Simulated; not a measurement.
SiO$_{2}$: geometry relaxation (part 1 of 2)

The run: geometry relaxation of SiO$_{2}$ (I4₁/amd, 6 atoms in the cell). Method and program: DFT r2SCAN, scalar-relativistic, plane waves, PAW, no spin polarisation.

The structure was made by swapping elements on the sites of another compound; it need not be a known phase. It belongs to a series of runs on one base structure; here: Ti -> Si on all its sites, cell and atoms relaxed.

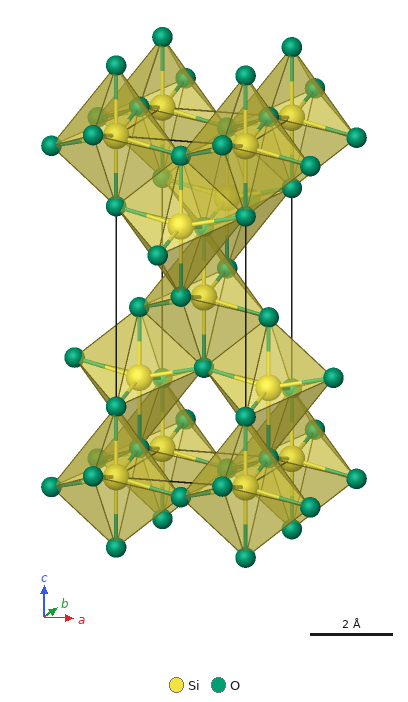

Figure 1. The starting structure (polyhedral view of the cell 2 times as large as that of the calculation, set on its symmetry axes, seen slightly off an axis; polyhedra are completed across the faces of the cell).

**The input**
```yaml
crystal:
  lattice:
    - [-1.6926609133, 1.6926609133, 4.3078076007]
    - [1.6926609133, -1.6926609133, 4.3078076007]
    - [1.6926609133, 1.6926609133, -4.3078076007]
  atoms:
    - { symbol: Si, position: [0.0, 0.0, 0.0] }
    - { symbol: Si, position: [0.75, 0.25, 0.5] }
    - { symbol: O, position: [0.9561225804, 0.4561225804, 0.5] }
    - { symbol: O, position: [0.2061225804, 0.2061225804, 0.0] }
    - { symbol: O, position: [0.5438774196, 0.0438774196, 0.5] }
    - { symbol: O, position: [0.7938774196, 0.7938774196, 0.0] }
basis:
  ecutwfc: 500
kpoints:
  mp_grid: { grid: [8, 8, 8] }
hamiltonian:
  xc: r2scan
scf:
  occupations: { method: gaussian, width: 0.1 }
output:
  forces: true
  stress: true
  eigenvalues: true
relax:
  adjacent_minimum: "off"
  f_tol: 0.05
  max_steps: 60
  cell: { stress_tol: 0.5 }
```

Hardware: 1 thread of AMD EPYC (Zen 3), 32 GiB of memory available, shared host.

Run as:
```bash
dft run input.yaml --threads 1 --pin off --max-ram 2560MiB --backend cpu --events-out ev --progress --plain --runs-dir out
```

**Output**
```
basis.fft_grid_basis auto: the FFT boxes are laid along the combinations [[1, 0, 1], [0, 1, 1], [0, 0, 1]] of the cell's own vectors, 3.385, 3.385 and 4.928 Å long. The dense box has 25×25×36 points. Along the cell's own vectors, as sized, it would have 36×36×36, 2.07 times as many. Of the 16 symmetry operations that the crystal satisfies within crystal.symmetry.tolerance (time reversal apart; of a slab, those that keep its plane) the dense box along the cell's own vectors carries 16, and the one as laid loses 14 of those. basis.fft_grid_basis: typed keeps the cell's own vectors: state it where this run's energies or levels are differenced outside the engine with another run's, or held beside a run that keeps those vectors.
Engine: dft, x86_64-unknown-linux-gnu
Pseudopotentials: kind: paw
Pseudopotential: Si, paw, valence charge 4, recommended cutoff 500 eV (meta_gga), Si.paw
Pseudopotential: O, paw, valence charge 6, recommended cutoff 500 eV (meta_gga), O.paw
Functional definition: r2SCAN
  parameter k0 = 0.174
  parameter k1 = 0.065
  parameter a1 = 4.9479
  exchange = r2scan_x(k0 = k0, k1 = k1, a1 = a1)
  correlation = r2scan_c
Crystal: 6 atoms, lattice volume = 49.369 Å³
Basis set: ecut = 500 eV, 1243 PW (Γ), FFT grids on a1+a3, a2+a3, a3, exchange–correlation on 100×100×144 points (64 copies of the dense FFT grid, shifted against one another)
Bands: 22, of which v1, the nominal top of the filled ones, is band 16 counted from 1 (15 counted from 0)
Symmetry: 16 space group operations
Space group: I41/amd (ITA 141), of the structure as read, at distance tolerance 3.7e-5 Å
k-points: 59 of 512
Non-local potential: Si, projectors of the file, l = 0: 2, l = 1: 2, l = 2: 2
Non-local potential: O, projectors of the file, l = 0: 2, l = 1: 2, l = 2: 1
PAW form: soft (Blöchl's): semilocal exchange-correlation on the pseudo side does not see the compensation charge
PAW frozen core: Si, regenerated for the run's functional (the file was generated under x = pbe(κ = 0.804, μ = 0.2195149727645171), c = pbe(β = 0.06672455060314922))
PAW frozen core: O, regenerated for the run's functional (the file was generated under x = pbe(κ = 0.804, μ = 0.2195149727645171), c = pbe(β = 0.06672455060314922))
PAW one-centre angular grid: Si, 302 points (default); XC on 160 Gauss nodes
PAW one-centre angular grid: O, 302 points (default); XC on 160 Gauss nodes
Initial density: superposition of atomic densities (neutral atoms: chi_scale 0, normalization atom), corrected by the library's trained network
Initial wavefunctions: pseudopotential atomic-orbital guess
Functional: x = r2scan, c = r2scan; τ floored in thin density (d = 2e-4 eV/Å³)
SCF iter   1: F=—  HF=-3558.408237 eV  |F-HF|=—  |Δ(HF+E_count)|=         —  Δρ=1.25e-2  dr2=6.25e-2  dr2_τ=5.96e-1  ethr=1.77e-3  ⟨swp⟩=6.2  Hψ=7368  notcnv=0
preconditioner: auto → none  [insulator: Δε(μ)=7.798 eV  Ē_g=20.232 eV  σ=0.100 eV  W_gap=1.00  n_scr=10 (ndim 8)  ℏωp=29.9 eV  f_vac=0.000  D(μ)=0.00/eV (n_scr^D=0)  ε∞_Penn≈3.2]
SCF iter   2: F=—  HF=-3558.741810 eV  |F-HF|=—  |Δ(HF+E_count)|=   3.34e-1  Δρ=6.71e-3  dr2=7.15e-3  dr2_τ=1.83e-3  ethr=1.95e-4  ⟨swp⟩=2.1  Hψ=2972  notcnv=0  defer=99
SCF iter   3: F=—  HF=-3558.744557 eV  |F-HF|=—  |Δ(HF+E_count)|=   2.75e-3  Δρ=2.38e-3  dr2=9.20e-4  dr2_τ=1.45e-4  ethr=2.23e-5  ⟨swp⟩=2.0  Hψ=2022  notcnv=0  defer=99
SCF iter   4: F=—  HF=-3558.744889 eV  |F-HF|=—  |Δ(HF+E_count)|=   3.31e-4  Δρ=2.24e-4  dr2=1.49e-5  dr2_τ=1.55e-6  ethr=2.87e-6  ⟨swp⟩=2.9  Hψ=2293  notcnv=0  defer=99
SCF iter   5: F=—  HF=-3558.744889 eV  |F-HF|=—  |Δ(HF+E_count)|=   6.52e-7  Δρ=8.99e-5  dr2=2.94e-6  dr2_τ=1.80e-7  ethr=4.65e-8  ⟨swp⟩=2.0  Hψ=2088  notcnv=0  defer=99
SCF iter   6: F=—  HF=-3558.744889 eV  |F-HF|=—  |Δ(HF+E_count)|=   2.74e-7  Δρ=2.32e-5  dr2=1.82e-7  dr2_τ=6.26e-9  ethr=9.18e-9  ⟨swp⟩=2.6  Hψ=2302  notcnv=0  defer=99
SCF iter   7: F=-3558.744889 eV  HF=-3558.744889 eV  |F-HF|=2.73e-11  |Δ(HF+E_count)|=   2.23e-8  Δρ=1.20e-6  dr2=3.18e-10  dr2_τ=8.71e-11  ethr=3.13e-10  ⟨swp⟩=10.2  Hψ=6562  notcnv=0
SCF 1 converged in 7 iterations: F = -3558.744889 eV  dr2 = 3.18e-10
  greatest PAW one-centre occupation: 0.872 electrons in one spin orbital (limit 2), on the O atom at site 5 (counted from 0), in its partial waves of l = 0
relax step   1: F+E_penalty+E_count = -3558.74488947 eV  Δ(F+E_penalty+E_count) = +0.000e0 eV  max|allowed force component| = 2.895e-1 eV/Å  Δτ_max = 0.0000 Å  P = +13.766 GPa  Ω = 49.369 Å³  (7 SCF iters, dr2 threshold 1.00e-7 eV, accepted)
Crystal: 6 atoms, lattice volume = 50.170 Å³
Basis set: ecut = 500 eV, 1275 PW (Γ), FFT grids on a1+a3, a2+a3, a3, exchange–correlation on 100×100×144 points (64 copies of the dense FFT grid, shifted against one another)
Initial density: handed on by an earlier stage of this run
Initial wavefunctions: those handed on with the density
iter 1 solved again at ethr=2.82e-5 eV; its pass at ethr=3.10e-3 eV (dr2=9.01e-3 eV) is discarded
SCF iter   1: F=—  HF=-3558.829998 eV  |F-HF|=—  |Δ(HF+E_count)|=         —  Δρ=4.85e-3  dr2=9.11e-3  dr2_τ=2.19e-2  ethr=2.82e-5  ⟨swp⟩=1.6  Hψ=7282  notcnv=0
preconditioner: auto → none  [insulator: Δε(μ)=7.557 eV  Ē_g=19.916 eV  σ=0.100 eV  W_gap=1.00  n_scr=10 (ndim 8)  ℏωp=29.7 eV  f_vac=0.003  D(μ)=0.00/eV (n_scr^D=0)  ε∞_Penn≈3.2]
SCF iter   2: F=—  HF=-3558.835141 eV  |F-HF|=—  |Δ(HF+E_count)|=   5.14e-3  Δρ=1.64e-3  dr2=6.20e-4  dr2_τ=1.63e-4  ethr=2.82e-5  ⟨swp⟩=2.0  Hψ=2448  notcnv=0
SCF iter   3: F=—  HF=-3558.835123 eV  |F-HF|=—  |Δ(HF+E_count)|=   1.80e-5  Δρ=5.92e-4  dr2=7.75e-5  dr2_τ=9.57e-6  ethr=1.94e-6  ⟨swp⟩=2.9  Hψ=2317  notcnv=0
SCF iter   4: F=—  HF=-3558.835133 eV  |F-HF|=—  |Δ(HF+E_count)|=   9.51e-6  Δρ=1.53e-4  dr2=3.28e-6  dr2_τ=6.84e-7  ethr=2.42e-7  ⟨swp⟩=2.8  Hψ=2215  notcnv=0
SCF iter   5: F=-3558.835135 eV  HF=-3558.835135 eV  |F-HF|=1.38e-8  |Δ(HF+E_count)|=   1.94e-6  Δρ=2.20e-5  dr2=1.27e-7  dr2_τ=9.86e-9  ethr=1.87e-9  ⟨swp⟩=7.2  Hψ=6672  notcnv=0
SCF 2 converged in 5 iterations: F = -3558.835135 eV  dr2 = 1.27e-7
  greatest PAW one-centre occupation: 0.871 electrons in one spin orbital (limit 2), on the O atom at site 5 (counted from 0), in its partial waves of l = 0
relax step   2: F+E_penalty+E_count = -3558.83513464 eV  Δ(F+E_penalty+E_count) = -9.025e-2 eV  max|allowed force component| = 8.894e-2 eV/Å  Δτ_max = 0.0081 Å  P = +7.415 GPa  Ω = 50.170 Å³  energy of the carried Pulay correction = -6.659e-4 eV  (5 SCF iters, dr2 threshold 6.00e-7 eV, accepted)
Crystal: 6 atoms, lattice volume = 51.228 Å³
Basis set: ecut = 500 eV, 1291 PW (Γ), FFT grids on a1+a3, a2+a3, a3, exchange–correlation on 100×100×144 points (64 copies of the dense FFT grid, shifted against one another)
iter 1 solved again at ethr=5.90e-5 eV; its pass at ethr=3.10e-3 eV (dr2=1.89e-2 eV) is discarded
SCF iter   1: F=—  HF=-3558.892980 eV  |F-HF|=—  |Δ(HF+E_count)|=         —  Δρ=7.15e-3  dr2=1.78e-2  dr2_τ=5.44e-2  ethr=5.90e-5  ⟨swp⟩=1.3  Hψ=7806  notcnv=0
preconditioner: auto → none  [insulator: Δε(μ)=7.187 eV  Ē_g=19.657 eV  σ=0.100 eV  W_gap=1.00  n_scr=10 (ndim 8)  ℏωp=29.3 eV  f_vac=0.008  D(μ)=0.00/eV (n_scr^D=0)  ε∞_Penn≈3.2]
SCF iter   2: F=—  HF=-3558.906392 eV  |F-HF|=—  |Δ(HF+E_count)|=   1.34e-2  Δρ=2.75e-3  dr2=1.77e-3  dr2_τ=2.72e-4  ethr=5.56e-5  ⟨swp⟩=2.2  Hψ=2473  notcnv=0
SCF iter   3: F=—  HF=-3558.906344 eV  |F-HF|=—  |Δ(HF+E_count)|=   4.87e-5  Δρ=8.90e-4  dr2=1.95e-4  dr2_τ=2.67e-5  ethr=5.55e-6  ⟨swp⟩=2.9  Hψ=2269  notcnv=0
SCF iter   4: F=—  HF=-3558.906373 eV  |F-HF|=—  |Δ(HF+E_count)|=   2.91e-5  Δρ=2.20e-4  dr2=7.72e-6  dr2_τ=1.38e-6  ethr=6.09e-7  ⟨swp⟩=2.3  Hψ=2092  notcnv=0
SCF iter   5: F=-3558.906378 eV  HF=-3558.906378 eV  |F-HF|=7.88e-10  |Δ(HF+E_count)|=   4.96e-6  Δρ=3.96e-5  dr2=3.75e-7  dr2_τ=3.81e-8  ethr=1.87e-9  ⟨swp⟩=7.3  Hψ=6912  notcnv=0
SCF 3 converged in 5 iterations: F = -3558.906378 eV  dr2 = 3.75e-7
  greatest PAW one-centre occupation: 0.870 electrons in one spin orbital (limit 2), on the O atom at site 5 (counted from 0), in its partial waves of l = 0
relax step   3: F+E_penalty+E_count = -3558.90637767 eV  Δ(F+E_penalty+E_count) = -7.124e-2 eV  max|allowed force component| = 9.051e-2 eV/Å  Δτ_max = 0.0139 Å  P = -0.235 GPa  Ω = 51.228 Å³  energy of the carried Pulay correction = -1.530e-3 eV  (5 SCF iters, dr2 threshold 6.00e-7 eV, accepted)
Crystal: 6 atoms, lattice volume = 51.214 Å³
iter 1 solved again at ethr=3.91e-6 eV; its pass at ethr=3.10e-3 eV (dr2=1.25e-3 eV) is discarded
SCF iter   1: F=—  HF=-3558.910920 eV  |F-HF|=—  |Δ(HF+E_count)|=         —  Δρ=2.06e-3  dr2=1.26e-3  dr2_τ=2.45e-3  ethr=3.91e-6  ⟨swp⟩=2.1  Hψ=7768  notcnv=0
preconditioner: auto → none  [insulator: Δε(μ)=7.243 eV  Ē_g=19.732 eV  σ=0.100 eV  W_gap=1.00  n_scr=10 (ndim 8)  ℏωp=29.4 eV  f_vac=0.005  D(μ)=0.00/eV (n_scr^D=0)  ε∞_Penn≈3.2]
SCF iter   2: F=—  HF=-3558.911625 eV  |F-HF|=—  |Δ(HF+E_count)|=   7.05e-4  Δρ=9.82e-4  dr2=2.44e-4  dr2_τ=9.08e-6  ethr=3.91e-6  ⟨swp⟩=2.7  Hψ=2337  notcnv=0
SCF iter   3: F=—  HF=-3558.911600 eV  |F-HF|=—  |Δ(HF+E_count)|=   2.53e-5  Δρ=1.08e-4  dr2=1.93e-6  dr2_τ=5.76e-7  ethr=7.63e-7  ⟨swp⟩=2.0  Hψ=2220  notcnv=0
SCF iter   4: F=-3558.911602 eV  HF=-3558.911602 eV  |F-HF|=1.71e-7  |Δ(HF+E_count)|=   2.34e-6  Δρ=4.27e-5  dr2=2.30e-7  dr2_τ=2.84e-8  ethr=1.87e-9  ⟨swp⟩=7.1  Hψ=6504  notcnv=0
SCF 4 converged in 4 iterations: F = -3558.911602 eV  dr2 = 2.30e-7
relax step   4: F+E_penalty+E_count = -3558.91160246 eV  Δ(F+E_penalty+E_count) = -5.225e-3 eV  max|allowed force component| = 6.001e-2 eV/Å  Δτ_max = 0.0007 Å  P = +0.189 GPa  Ω = 51.214 Å³  energy of the carried Pulay correction = -1.519e-3 eV  (4 SCF iters, dr2 threshold 6.00e-7 eV, accepted)
Crystal: 6 atoms, lattice volume = 51.138 Å³
iter 1 solved again at ethr=9.18e-7 eV; its pass at ethr=3.10e-3 eV (dr2=2.94e-4 eV) is discarded
SCF iter   1: F=—  HF=-3558.911745 eV  |F-HF|=—  |Δ(HF+E_count)|=         —  Δρ=9.46e-4  dr2=3.13e-4  dr2_τ=3.06e-3  ethr=9.18e-7  ⟨swp⟩=2.2  Hψ=6438  notcnv=0
preconditioner: auto → none  [insulator: Δε(μ)=7.240 eV  Ē_g=19.745 eV  σ=0.100 eV  W_gap=1.00  n_scr=10 (ndim 8)  ℏωp=29.4 eV  f_vac=0.004  D(μ)=0.00/eV (n_scr^D=0)  ε∞_Penn≈3.2]
SCF iter   2: F=—  HF=-3558.911868 eV  |F-HF|=—  |Δ(HF+E_count)|=   1.23e-4  Δρ=3.99e-4  dr2=3.59e-5  dr2_τ=4.68e-6  ethr=9.18e-7  ⟨swp⟩=2.1  Hψ=2077  notcnv=0
SCF iter   3: F=—  HF=-3558.911866 eV  |F-HF|=—  |Δ(HF+E_count)|=   2.41e-6  Δρ=1.32e-4  dr2=3.74e-6  dr2_τ=9.51e-7  ethr=1.12e-7  ⟨swp⟩=2.0  Hψ=2067  notcnv=0
SCF iter   4: F=-3558.911866 eV  HF=-3558.911866 eV  |F-HF|=1.45e-7  |Δ(HF+E_count)|=   1.08e-7  Δρ=5.06e-5  dr2=3.33e-7  dr2_τ=4.44e-8  ethr=1.87e-9  ⟨swp⟩=7.1  Hψ=6613  notcnv=0
SCF 5 converged in 4 iterations: F = -3558.911866 eV  dr2 = 3.33e-7
  greatest PAW one-centre occupation: 0.870 electrons in one spin orbital (limit 2), on the O atom at site 4 (counted from 0), in its partial waves of l = 0
relax step   5: F+E_penalty+E_count = -3558.91186590 eV  Δ(F+E_penalty+E_count) = -2.634e-4 eV  max|allowed force component| = 1.965e-2 eV/Å  Δτ_max = 0.0041 Å  P = +0.160 GPa  Ω = 51.138 Å³  energy of the carried Pulay correction = -1.458e-3 eV  (4 SCF iters, dr2 threshold 6.00e-7 eV, accepted)
Basis set: ecut = 500 eV, 1291 PW (Γ), FFT grids on a1+a3, a2+a3, a3, exchange–correlation on 108×108×144 points (64 copies of the dense FFT grid, shifted against one another)
Initial wavefunctions: pseudopotential atomic-orbital guess (no wavefunctions were taken with the density)
iter 1 solved again at ethr=2.09e-7 eV; its pass at ethr=3.10e-3 eV (dr2=6.70e-5 eV) is discarded
SCF iter   1: F=—  HF=-3558.912462 eV  |F-HF|=—  |Δ(HF+E_count)|=         —  Δρ=3.78e-4  dr2=2.66e-6  dr2_τ=6.17e-6  ethr=2.09e-7  ⟨swp⟩=3.0  Hψ=10884  notcnv=0
preconditioner: auto → none  [insulator: Δε(μ)=7.236 eV  Ē_g=19.742 eV  σ=0.100 eV  W_gap=1.00  n_scr=10 (ndim 8)  ℏωp=29.4 eV  f_vac=0.004  D(μ)=0.00/eV (n_scr^D=0)  ε∞_Penn≈3.2]
SCF iter   2: F=—  HF=-3558.912718 eV  |F-HF|=—  |Δ(HF+E_count)|=   2.56e-4  Δρ=1.89e-4  dr2=6.43e-7  dr2_τ=9.17e-6  ethr=8.30e-9  ⟨swp⟩=2.4  Hψ=2054  notcnv=0
SCF iter   3: F=—  HF=-3558.912772 eV  |F-HF|=—  |Δ(HF+E_count)|=   5.46e-5  Δρ=1.70e-5  dr2=6.48e-8  dr2_τ=3.36e-8  ethr=2.01e-9  ⟨swp⟩=2.0  Hψ=2242  notcnv=0
SCF iter   4: F=-3558.912772 eV  HF=-3558.912772 eV  |F-HF|=1.44e-9  |Δ(HF+E_count)|=   1.11e-7  Δρ=2.25e-6  dr2=5.80e-10  dr2_τ=3.62e-10  ethr=1.87e-11  ⟨swp⟩=4.1  Hψ=6205  notcnv=0
SCF 6 converged in 4 iterations: F = -3558.912772 eV  dr2 = 5.80e-10
relax step   6: F+E_penalty+E_count = -3558.91277230 eV  Δ(F+E_penalty+E_count) = -9.064e-4 eV  max|allowed force component| = 1.925e-2 eV/Å  Δτ_max = 0.0000 Å  P = +0.128 GPa  Ω = 51.138 Å³  stress off target by 1.33e-1 GPa  SCF on the basis re-selected at this cell (its energy is not comparable with the rows above)  (4 SCF iters)
```

Timing: the r2SCAN cell relaxation behind this (6 atoms in its input) took 46 s of wall time on one thread of AMD EPYC 7R43 (Zen 3). The machine was shared, and the program was a development build.
